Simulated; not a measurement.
# HfTc: crystal structure

HfTc, cubic, space group Pm3̄m (No. 221), a = 3.227 Å. This is the relaxed structure, by PBEsol.

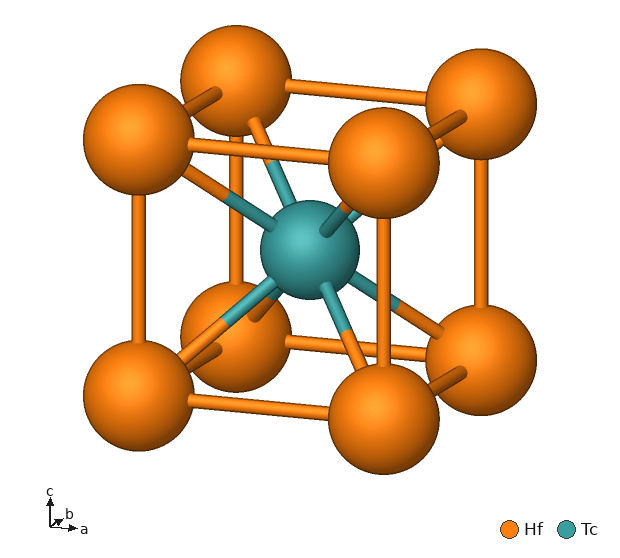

Each Hf has eight Tc and six Hf neighbours, eight at 2.79 Å and six at 3.23 Å. Each Tc has eight Hf neighbours, 2.79 Å away, at the corners of a regular cube.

With 1 formula unit in a cell of 33.6 Å³ the density is 13.65 g/cm³.

Run time: 11 s on 4 threads of Arm Neoverse V1, shared host (cell relaxation, PBEsol, HfTc, 2 atoms, k-mesh 14×14×14, cutoff 500 eV).
